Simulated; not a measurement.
# Structure of TiAl₃

TiAl₃ in the tetragonal space group I4/mmm; a = 3.824 Å and c = 8.559 Å. The picture shows the structure after relaxing cell and atoms with r²SCAN.

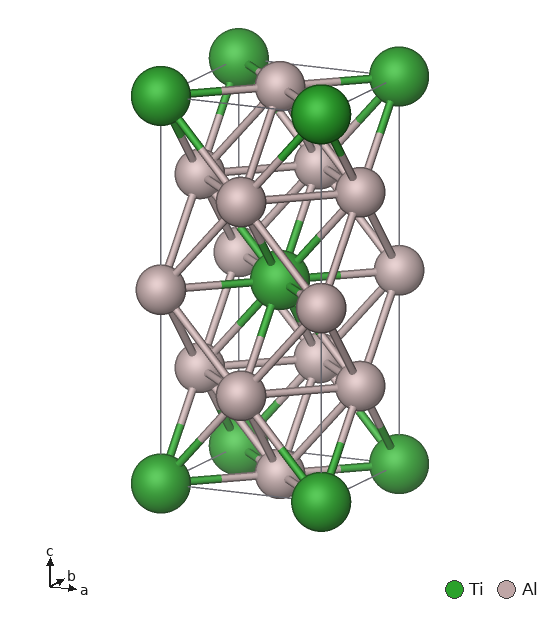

The picture shows more atoms than one cell owns: a corner is shared by eight cells, an edge by four and a face by two. That gives:

| element | place | drawn | share of each | atoms |
| --- | --- | --- | --- | --- |
| Ti | at a corner | 8 | 1/8 | 1 |
| Ti | inside | 1 | 1 | 1 |
| Al | on an edge | 4 | 1/4 | 1 |
| Al | on a face | 10 | 1/2 | 5 |

So the cell holds 2 Ti and 6 Al, which is two formula units of TiAl₃.

Its volume is 125.18 Å³ and the atoms in it weigh 257.62 u, so the density is 257.62 × 1.6605 / 125.18 = 3.42 g/cm³.

The structure is taken as given: this run doesn't tell whether it is the form that the compound takes at room conditions.

The run (cell relaxation, r2SCAN, TiAl3, 4 atoms, k-mesh 14×14×14, cutoff 500 eV) took 21 s on 4 threads of Arm Neoverse V1, shared host.
